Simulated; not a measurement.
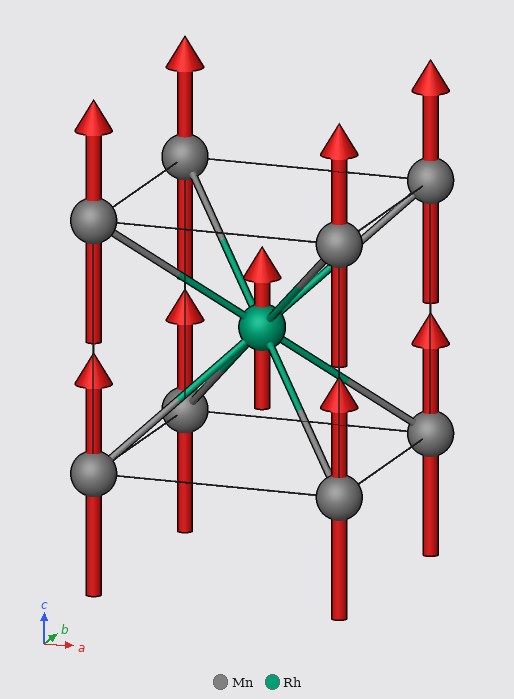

Ball-and-stick drawing of the structure, looking slightly off an axis. The edges of the simulation cell are marked. Arrows are the site magnetic moments above 0.25 μB; longer means larger, in their computed directions (spin part only); red points roughly along the largest moment (counted as +), blue roughly against it and purple across it.

This is the state reached for MnRh. The calculation used an electronic-structure code, DFT LDA, spin-orbit coupling, plane waves, PAW, with a basis cut at 420 eV, k-grid 12×12×12, Gaussian smearing of 0.05 eV, spinor wavefunctions.

### Characterise the magnetic order.

Ferromagnetic (within this cell). Site moments: 1 Mn +3.2 μB and 1 Rh +0.6 μB. The net spin moment of the whole cell is 4.1 μB, including what lies between the atoms and on sites without an arrow.

Provenance: a structure as deposited in the Crystallography Open Database. Earlier steps of the study may have refined or changed the cell and positions. The program was used for an electronic-structure calculation on it.

At this level of theory the cell isn't at rest (stretched, at -17 GPa), so its distances can differ from those at equilibrium, the more so the softer the solid, and its magnetic state may change on relaxation.

Run time: the LDA single point with spin-orbit coupling behind this (2 atoms in its input) needed 13 s of wall time on 4 threads of Intel Xeon Platinum 8488C (Sapphire Rapids), with a peak memory of 0.82 GiB. The command was `dft run input.yaml --threads 4 --pin off --max-ram 9216MiB --backend cpu --events-out ev --progress --plain --runs-dir out`. The host was shared, so the time is rough. The program was a development build.
